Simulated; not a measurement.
# NaI: ε₂ with and without spin–orbit coupling

NaI in the cubic space group Fm3̄m; a = 6.473 Å. Both runs use PBE on 8 × 8 × 8 k-points, from independent transitions between the bands; one adds spin–orbit coupling. The plot shows ε₂.

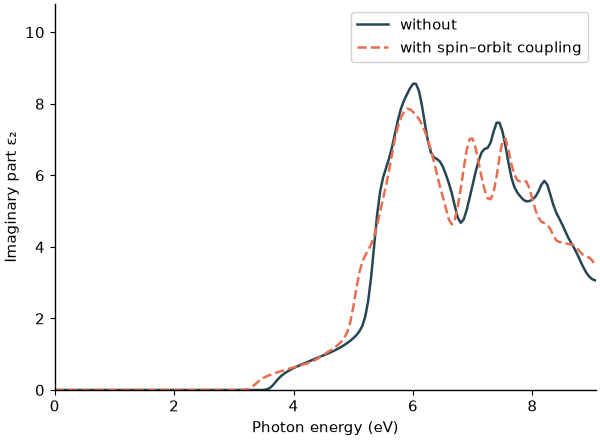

| run | smallest vertical gap (eV) | ε∞ | one peak of ε₂ (eV) |
| --- | --- | --- | --- |
| without | 3.64 | 3.77 | 6.0 |
| with spin–orbit coupling | 3.31 | 3.80 | 5.9 |

The coupling changes the smallest vertical gap by −0.33 eV. In the range drawn the two curves lie at most 21 % of the tallest peak apart. Small bumps can be left over from the k-mesh. Excitons are missing, so measured absorption is stronger near its onset. Local fields are left out. PBE as a rule gives too small a gap.

Values given without a source come from calculations.

What the underlying runs cost (SCF and optical response, NaI, 2 atoms, k-mesh 6×6×6, cutoff 420 eV, dense mesh 8×8×8), all on 4 threads of Arm Neoverse V2, shared host:

| level | wall time |
| --- | --- |
| PBE | 6.1 s |
| PBE, spin-orbit | 52 s |
